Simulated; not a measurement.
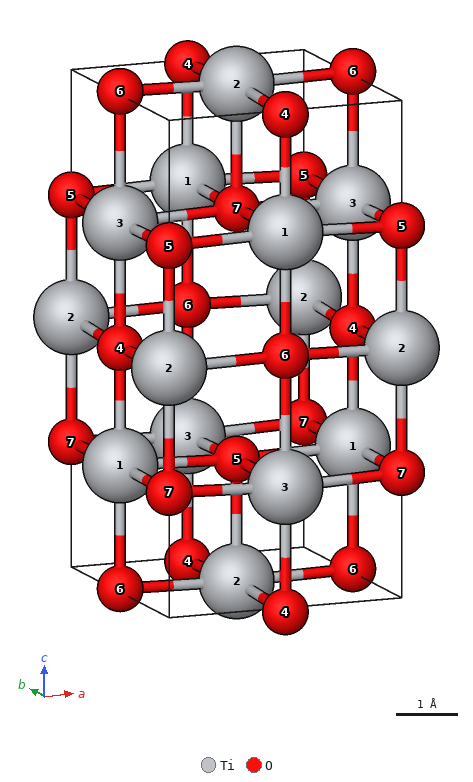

Fig. 1: The structure as given in the input (ball-and-stick view of the cell 2 times as large as that of the calculation, set on its symmetry axes, seen slightly off an axis; atoms are numbered from 1 in the order of the input).

# Single-point calculation, with input and output: Ti$_{3}$O$_{4}$

- system: Ti$_{3}$O$_{4}$ (Imm2, 7 atoms in the cell)
- method: DFT PBE+U, scalar-relativistic, plane waves, PAW, Ueff = 3 eV on Ti d, spin-polarised

The structure derives from a Materials Project entry. Figures and captions count atoms from 1; the log counts them from 0 in places.

### Input file
```yaml
crystal:
  lattice:
    - [-2.0871231771, 2.1602793982, 4.2312647079]
    - [2.0871231771, -2.160279398, 4.231264708]
    - [2.0871215762, 2.1602809447, -4.231264708]
  atoms:
    - { symbol: Ti, position: [0.2447726483, 0.7447726483, 0.5], spin: 1.0 }
    - { symbol: Ti, position: [0.4975761177, 0.4975761177, 0.0], spin: -1.0 }
    - { symbol: Ti, position: [0.7568832398, 0.2568832398, 0.5], spin: 1.0 }
    - { symbol: O, position: [0.0081327132, 0.5081327132, 0.5] }
    - { symbol: O, position: [0.2518766409, 0.2518766409, 0.0] }
    - { symbol: O, position: [0.4926431425, -0.0073568575, 0.5] }
    - { symbol: O, position: [0.7481154979, 0.7481154979, 0.0] }
basis:
  ecutwfc: 420
  ecutrho_ratio: 4
kpoints:
  mp_grid: { grid: [12, 12, 12] }
hamiltonian:
  xc: pbe
  hubbard: { sites: [{ species: Ti, l: d, u_eff: 3.0 }] }
scf:
  occupations: { method: gaussian, width: 0.05 }
  lower_state_search: "off"
output:
  forces: true
  stress: true
  eigenvalues: true
  populations: true
  hubbard: { sites: [{ species: Ti, l: d }] }
magnetization:
  spin_polarized: true
checkpoint:
  read: start.run
  write: ck
  compress: false
  write_wavefunctions: false
  write_every: 100000
```

Hardware: 4 threads of Intel Xeon (Granite Rapids), 32 GiB of memory available, shared host.

Launched with:
```bash
dft run input.yaml --threads 4 --pin off --max-ram 10240MiB --backend cpu --events-out ev --progress --plain --runs-dir out
```

### Output
```
Ti: projections on atomic orbitals take those of the free atom [Ne] 3s2 3p6 3d2 4s2, of charge +0.00 (hamiltonian.pseudopotentials.projection_atoms); the dataset's partial waves leave at most 4.1e-7 of an orbital's norm unspanned inside its sphere
O: projections on atomic orbitals take those of the free atom [He] 2s2 2p4, of charge +0.00 (hamiltonian.pseudopotentials.projection_atoms); the dataset's partial waves leave at most 1.9e-8 of an orbital's norm unspanned inside its sphere
Engine: dft, x86_64-unknown-linux-gnu
Pseudopotentials: kind: paw
Pseudopotential: Ti, paw, valence charge 12, recommended cutoff 420 eV (normal), Ti.paw
Pseudopotential: O, paw, valence charge 6, recommended cutoff 420 eV (normal), O.paw
Functional definition: PBE
  parameter kappa = 0.804
  parameter beta = 0.06672455060314922
  exchange = pbe_x(kappa = kappa, mu = beta*pi^2/3)
  correlation = pbe_c(beta = beta)
Crystal: 7 atoms, lattice volume = 76.311 Å³
Basis set: ecut = 420 eV, 1475 PW (Γ), exchange–correlation on 72×72×72 points (8 copies of the dense FFT grid, shifted against one another)
Bands: 39, of which v1, the nominal top of the filled ones, is band 30 counted from 1 (29 counted from 0)
Symmetry: 4 space group operations
Space group: Imm2 (ITA 44), of the structure as read, at distance tolerance 4.2e-5 Å
Magnetic group: BNS 44.229 (UNI 327), of the structure as read, at distance tolerance 4.2e-5 Å
k-points: 280 of 1728 (time reversal used)
Non-local potential: Ti, projectors of the file, l = 0: 3, l = 1: 2, l = 2: 3, l = 3: 1
Non-local potential: O, projectors of the file, l = 0: 2, l = 1: 2, l = 2: 1
PAW form: soft (Blöchl's): semilocal exchange-correlation on the pseudo side does not see the compensation charge
PAW one-centre angular grid: Ti, 590 points (default); XC on 64 Gauss nodes
PAW one-centre angular grid: O, 110 points (default); XC on 64 Gauss nodes
Initial density: read from a saved state, or passed on in memory by an earlier SCF of this step, an earlier step, the calling program or the single point that the run made first
Stability of the state it starts from, as read at its close in the collinear treatment: not read negative (Ritz values of 1 − χ₀K, real part plus size of imaginary part, from 0.11 to 0.43, by its mixing steps under the symmetry group of the SCF that read it); its run was given moments
Starting moments: Σ|m| = 3 μB on 3 of 7 sites; this step starts from the density that it was given
Initial wavefunctions: pseudopotential atomic-orbital guess
Functional: x = pbe(κ = 0.804, μ = 0.2195149727645171), c = pbe(β = 0.06672455060314922)
iter 1 solved again at ethr=3.17e-7 eV; its pass at ethr=3.10e-3 eV (dr2=1.90e-4 eV) is discarded
SCF iter   1: F=—  HF=-9770.401905 eV  |F-HF|=—  |Δ(HF+E_count)|=         —  Δρ=4.54e-4 (↑2.93e-4 ↓4.54e-4)  dr2=1.65e-4  dr2_m=6.24e-5  M=0.364 μB ∫|m|=2.862 μB  β_m=0.30  ethr=3.17e-7  ⟨swp⟩=3.0  Hψ=136753  notcnv=0
preconditioner: auto → Kerker (q_TF=auto, 2.621 Å⁻¹)  [metal: Δε(μ)=0.007 eV  Ē_g=10.332 eV  σ=0.050 eV  W_gap=0.08  n_scr=22 (ndim 8)  ℏωp=25.5 eV  f_vac=0.029  D(μ)=1.25/eV (n_scr^D=10)]
spin=Collinear: Kerker preconditioning applied to the charge; magnetization (m = ρ↑ − ρ↓) channel mixes plain (no charge-response kernel on spin).
SCF iter   2: F=—  HF=-9770.401967 eV  |F-HF|=—  |Δ(HF+E_count)|=   6.15e-5  Δρ=3.55e-4 (↑2.58e-4 ↓3.55e-4)  dr2=8.27e-5  dr2_m=4.53e-5  M=0.367 μB ∫|m|=2.863 μB  β_m=0.64  ethr=2.76e-7  ⟨swp⟩=1.5  Hψ=22244  notcnv=0
SCF iter   3: F=—  HF=-9770.402123 eV  |F-HF|=—  |Δ(HF+E_count)|=   1.57e-4  Δρ=1.83e-4 (↑1.46e-4 ↓1.83e-4)  dr2=3.44e-5  dr2_m=1.23e-5  M=0.375 μB ∫|m|=2.868 μB  β_m=0.75  ethr=1.38e-7  ⟨swp⟩=2.0  Hψ=37662  notcnv=0
SCF iter   4: F=—  HF=-9770.402162 eV  |F-HF|=—  |Δ(HF+E_count)|=   3.86e-5  Δρ=8.41e-5 (↑6.71e-5 ↓8.41e-5)  dr2=7.24e-6  dr2_m=2.49e-6  M=0.382 μB ∫|m|=2.871 μB  β_m=0.87  ethr=5.73e-8  ⟨swp⟩=2.0  Hψ=37904  notcnv=0
SCF iter   5: F=—  HF=-9770.402170 eV  |F-HF|=—  |Δ(HF+E_count)|=   7.88e-6  Δρ=6.37e-5 (↑4.12e-5 ↓6.37e-5)  dr2=4.79e-6  dr2_m=8.92e-7  M=0.385 μB ∫|m|=2.871 μB  β_m=0.94  ethr=1.21e-8  ⟨swp⟩=2.0  Hψ=36653  notcnv=0
SCF iter   6: F=—  HF=-9770.402172 eV  |F-HF|=—  |Δ(HF+E_count)|=   1.86e-6  Δρ=3.33e-5 (↑1.73e-5 ↓3.33e-5)  dr2=9.83e-7  dr2_m=3.16e-7  M=0.386 μB ∫|m|=2.870 μB  β_m=0.97  ethr=7.99e-9  ⟨swp⟩=2.0  Hψ=36698  notcnv=0
SCF iter   7: F=—  HF=-9770.402173 eV  |F-HF|=—  |Δ(HF+E_count)|=   1.73e-6  Δρ=1.72e-5 (↑1.49e-5 ↓1.72e-5)  dr2=5.84e-7  dr2_m=6.86e-8  M=0.388 μB ∫|m|=2.870 μB  β_m=0.98  ethr=1.64e-9  ⟨swp⟩=2.0  Hψ=38103  notcnv=0
SCF iter   8: F=—  HF=-9770.402174 eV  |F-HF|=—  |Δ(HF+E_count)|=   2.33e-7  Δρ=9.96e-6 (↑7.15e-6 ↓9.96e-6)  dr2=2.23e-7  dr2_m=1.40e-8  M=0.388 μB ∫|m|=2.870 μB  β_m=0.93  ethr=9.73e-10  ⟨swp⟩=2.0  Hψ=37341  notcnv=0
SCF iter   9: F=-9770.402174 eV  HF=-9770.402174 eV  |F-HF|=1.12e-8  |Δ(HF+E_count)|=  2.60e-10  Δρ=3.22e-6 (↑3.22e-6 ↓2.87e-6)  dr2=2.13e-8  dr2_m=9.16e-10  M=0.389 μB ∫|m|=2.870 μB  ethr=1.67e-10  ⟨swp⟩=6.0  Hψ=78993  notcnv=0
SCF 1 converged in 9 iterations: F = -9770.402174 eV  dr2 = 2.13e-8
  greatest PAW one-centre occupation: 0.999 electrons in one spin orbital (limit 2), on the Ti atom at site 0 (counted from 0), in its partial waves of l = 0
SCF converged after 9 iterations
Magnetization: 0.3887 μB (30.1943 up, 29.8057 down)
Absolute magnetization: 2.8642 μB (∫|ρ↑−ρ↓|, with the PAW one-centre terms)
Spin contamination: 1.2753 ħ² per cell (⟨S²⟩ above its minimum at these occupations)
Per-site moments (μB) at R_I (Å): [(0.5675612918343655, 0.826061119851172), (-0.8292052853172265, 0.8576861080801367), (0.5652982249473414, 0.8614818374502472), (-0.020633433098942416, 0.826061119851172), (0.026317568089468876, 0.8576861080801367), (0.023279734506678793, 0.8611101754965715), (-0.006213823491890894, 0.8614818374502472)]
Free energy (F): -9770.402174 eV
Harris-Foulkes:  -9770.402174 eV  (|F-HF|=1.12e-8)
Internal energy: -9770.400622 eV  (E = F + TS)
E sigma→0 (E₀):  -9770.401398 eV
Entropy (-TS):   -0.001551 eV (-0.222 meV/atom)
Fermi energy:    13.256967 eV
--- Per-component energies (eV) ---
  E_band       = -476.209913
  E_kinetic    = 1520.313773
  E_local      = -3772.127464  (includes V_loc(G=0)·N_el)
  E_nonlocal   = 216.004291
  E_hartree    = 1479.082705
  E_xc         = -589.864446
  E_vxc        = -745.593381  (∫ρ·V_xc dr)
  E_hubbard    = 6.008049  (on-site DFT+U / exact-exchange correction)
  E_vhub       = 0.774754  (the Hubbard potential's part of the band-sum identity)
  E_paw        = -3774.915047  (= ΣΔE_a)
  E_vpaw       = -653.757504  (= ΣTr[D̂ρ^β])
  E_aug_tail   = 0.010080  (compensation charges beyond the density's cutoff)
  E_ewald      = -4854.912563
  E_smearing   = -0.001551  (= −TS)
  E_closure    = -0.000000  (closes the sum)
  Σ components = -9770.402174   (vs F -9770.402174, Δ=0.00e0)
--- Forces (eV/Å), atoms counted from 1 ---
  atom   1  Ti    -0.00000000     0.00000000     0.00130348
  atom   2  Ti    -0.00000000     0.00000000     0.00063442
  atom   3  Ti     0.00000000     0.00000000     0.00072804
  atom   4  O      0.00000000    -0.00000000    -0.00455158
  atom   5  O     -0.00000000    -0.00000000    -0.00577034
  atom   6  O      0.00000000     0.00000000     0.00356397
  atom   7  O      0.00000000     0.00000000     0.00409489
  max |Σ_I F_I| component: 2.89e-6 eV/Å
--- Stress (GPa, compression-positive) ---
        0.022418       0.000000      -0.000000
        0.000000      -0.001171       0.000000
       -0.000000       0.000000       0.028849
  P = ⅓ Tr σ = 0.0167 GPa (0.167 kbar)
--- Band table (eV; the first three rows and the last of 560) ---
  k-point 0 ↑: bands = ["-45.6348", "-45.4677", "-44.1769", "-22.0688", "-21.9883", "-21.9598", "-21.7321", "-21.6974", "-21.6178", "-21.0102", "-20.3433", "-20.0958", "-7.6300", "-6.7758", "-6.1477", "-5.5237", "6.7522", "6.8017", "6.8391", "7.2766", "7.3921", "7.6261", "7.6932", "8.3291", "8.3452", "9.5180", "9.8817", "9.9077", "9.9145", "11.6827", "13.8383", "14.1613", "14.1803", "14.4998", "14.6303", "14.7276", "15.2347", "15.6619", "15.7971"]
  k-point 1 ↑: bands = ["-45.6341", "-45.4682", "-44.1769", "-22.0689", "-21.9897", "-21.9505", "-21.7429", "-21.6981", "-21.6242", "-21.0118", "-20.3443", "-20.0952", "-7.5753", "-6.7531", "-6.1221", "-5.5210", "6.5879", "6.7669", "6.8409", "7.1011", "7.3203", "7.5649", "7.8428", "8.0605", "8.2321", "9.4484", "9.6870", "9.8422", "10.2292", "11.7203", "13.8628", "14.1819", "14.2089", "14.6442", "14.7409", "14.8473", "15.2929", "15.7133", "15.8670"]
  k-point 2 ↑: bands = ["-45.6319", "-45.4698", "-44.1771", "-22.0696", "-22.0118", "-21.9086", "-21.7833", "-21.6997", "-21.6284", "-21.0160", "-20.3469", "-20.0939", "-7.4229", "-6.6911", "-6.0527", "-5.5139", "6.1487", "6.6217", "6.7320", "6.9086", "7.2042", "7.3229", "7.5670", "7.9608", "8.0976", "9.2045", "9.2902", "9.7594", "10.8441", "11.8303", "13.9458", "14.2595", "14.3265", "14.6458", "15.0745", "15.3343", "15.4806", "15.7974", "16.1110"]
  k-point 279 ↓: bands = ["-45.1741", "-44.9429", "-44.8095", "-21.8734", "-21.8542", "-21.5897", "-21.4548", "-21.4408", "-21.0169", "-20.8538", "-20.7228", "-20.6934", "-7.3215", "-6.8867", "-6.0359", "-5.8167", "6.4960", "6.6139", "6.6999", "6.9446", "7.9769", "8.0354", "8.4903", "8.6230", "8.7589", "8.8706", "9.5252", "9.6595", "11.0284", "11.8763", "12.1930", "14.0872", "14.9075", "14.9522", "15.1762", "15.1805", "15.3786", "15.6779", "15.7978"]
Occupation matrices written to [file]
--- Löwdin populations: 7 sites ---
  site symbol       q [e]    m [muB]
     0     Ti     10.8584     0.7910
     1     Ti     10.9066    -1.1852
     2     Ti     10.8710     0.7545
     3      O      6.7856    -0.0223
     4      O      6.7657     0.0285
     5      O      6.8069     0.0301
     6      O      6.7701    -0.0071
  spilling = 0.003928 (of n_electrons = 60.000000)
--- Occupation matrices: 3 shells (run DFT+U table (all-electron-ortho-atomic); ε = 3.06e-3) ---
  Ti0 d_3D: site group C2v (mm2)
  Ti0 d_3D up     Tr n = 1.6337  λ = 0.138 0.170 0.185 0.223 0.918  [yz 1.00 (T2g 1.00) B2(1.00) | x2-y2 0.98 (Eg 1.00) A1(1.00) | xz 1.00 (T2g 1.00) B1(1.00) | z2 0.98 (Eg 1.00) A1(1.00) | xy 1.00 (T2g 1.00) A2(1.00)]
  Ti0 d_3D dn     Tr n = 0.8451  λ = 0.138 0.152 0.166 0.178 0.212  [yz 1.00 (T2g 1.00) B2(1.00) | xy 1.00 (T2g 1.00) A2(1.00) | x2-y2 0.95 (Eg 1.00) A1(1.00) | xz 1.00 (T2g 1.00) B1(1.00) | z2 0.95 (Eg 1.00) A1(1.00)]
  Ti1 d_3D: site group C2v (mm2)
  Ti1 d_3D up     Tr n = 0.6731  λ = 0.097 0.097 0.119 0.169 0.191  [2× yz 0.50 (T2g 1.00) A2(0.50) | xz 1.00 (T2g 1.00) B1(1.00) | x2-y2 0.52 (Eg 1.00) A1(1.00) | z2 0.52 (Eg 1.00) A1(1.00)]
  Ti1 d_3D dn     Tr n = 1.8513  λ = 0.129 0.182 0.207 0.419 0.914  [xy 1.00 (T2g 1.00) A2(1.00) | z2 0.59 (Eg 1.00) A1(1.00) | x2-y2 0.59 (Eg 1.00) A1(1.00) | xz 1.00 (T2g 1.00) B1(1.00) | yz 1.00 (T2g 1.00) B2(1.00)]
  Ti2 d_3D: site group C2v (mm2)
  Ti2 d_3D up     Tr n = 1.6201  λ = 0.147 0.167 0.174 0.191 0.942  [xy 1.00 (T2g 1.00) A2(1.00) | z2 0.53 (Eg 1.00) A1(1.00) | xz 1.00 (T2g 1.00) B1(1.00) | x2-y2 0.53 (Eg 1.00) A1(1.00) | yz 1.00 (T2g 1.00) B2(1.00)]
  Ti2 d_3D dn     Tr n = 0.8709  λ = 0.102 0.160 0.173 0.181 0.254  [yz 1.00 (T2g 1.00) B2(1.00) | z2 0.63 (Eg 1.00) A1(1.00) | xz 1.00 (T2g 1.00) B1(1.00) | x2-y2 0.63 (Eg 1.00) A1(1.00) | xy 1.00 (T2g 1.00) A2(1.00)]
  Tr n, λ and their labels are of the run-group-symmetrised matrices; stabiliser: 4 of 8 elements of G0×{1,Θ} (closed), max defect 1.2e-15 at τ = 6.5e-4
```

### File populations.tsv
```
# site	symbol	l	j	q_up	q_dn
# orbitals = lowdin
# n_electrons = 60.000000
# spilling = 0.003928
# projection_atom_Ti: [Ne] 3s2 3p6 3d2 4s2
# projection_atom_O: [He] 2s2 2p4
0	Ti	0_3S	-	0.962171	0.962923
0	Ti	0_4S	-	0.226185	0.222500
0	Ti	1_3P	-	2.994489	2.994588
0	Ti	2_3D	-	1.641861	0.853728
1	Ti	0_3S	-	0.963917	0.963089
1	Ti	0_4S	-	0.220270	0.229161
1	Ti	1_3P	-	2.995189	2.995019
1	Ti	2_3D	-	0.681291	1.858647
2	Ti	0_3S	-	0.964479	0.964608
2	Ti	0_4S	-	0.226258	0.220369
2	Ti	1_3P	-	2.994581	2.994585
2	Ti	2_3D	-	1.627438	0.878680
3	O	0_2S	-	0.879771	0.879920
3	O	1_2P	-	2.501847	2.524036
4	O	0_2S	-	0.867975	0.868725
4	O	1_2P	-	2.529119	2.499898
5	O	0_2S	-	0.884085	0.883273
5	O	1_2P	-	2.534401	2.505145
6	O	0_2S	-	0.870230	0.870793
6	O	1_2P	-	2.511246	2.517817
```

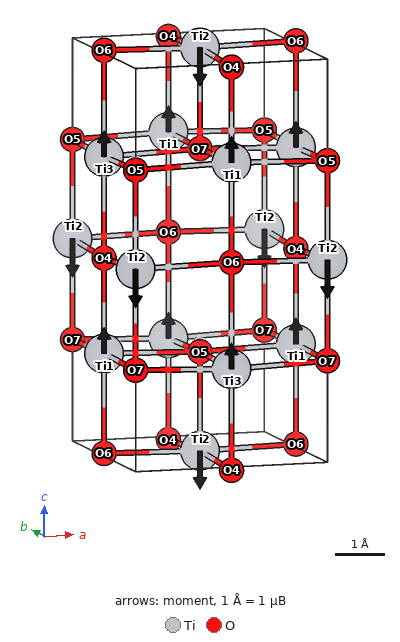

Fig. 2: Magnetic moments of the sites as black arrows (ball-and-stick view of the cell 2 times as large as that of the calculation, set on its symmetry axes, seen slightly off an axis; atoms are numbered from 1 in the order of the input); small moments hardly show. The run is collinear, so the axis drawn is arbitrary. Site moments: Ti2 (−0.83 μB); Ti1, Ti3 (0.57 μB). They are counted near the atoms and needn't add up to the moment of the cell.

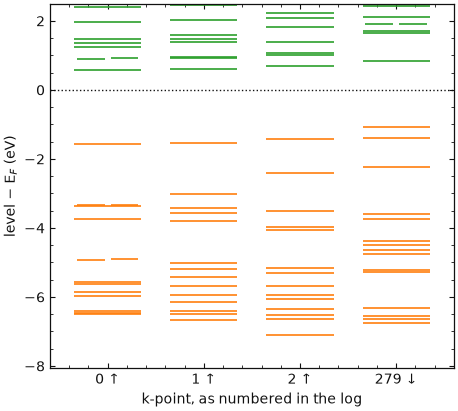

Fig. 3: Kohn–Sham levels near the Fermi level (dotted) at the few k-points that the log prints; levels within 0.02 eV of each other stand side by side. The system is metallic on the full mesh.

### Results in brief

| quantity | value |
| --- | --- |
| outcome | converged |
| space group (tolerance 0.01 Å) | Imm2 (44) |
| electrons treated | 60 |
| free energy | −9770.4022 eV |
| Fermi energy | 13.257 eV |
| gap on the k-point mesh | none (metallic) |
| net moment of the cell | 0.39 μB |
| integrated absolute moment | 2.86 μB |
| pressure | 0.02 GPa |
| largest force (length of the vector) | 0.006 eV/Å |
| wall time | 39 s (CPU time 2.5 min) |
| peak memory | 1.7 GiB |
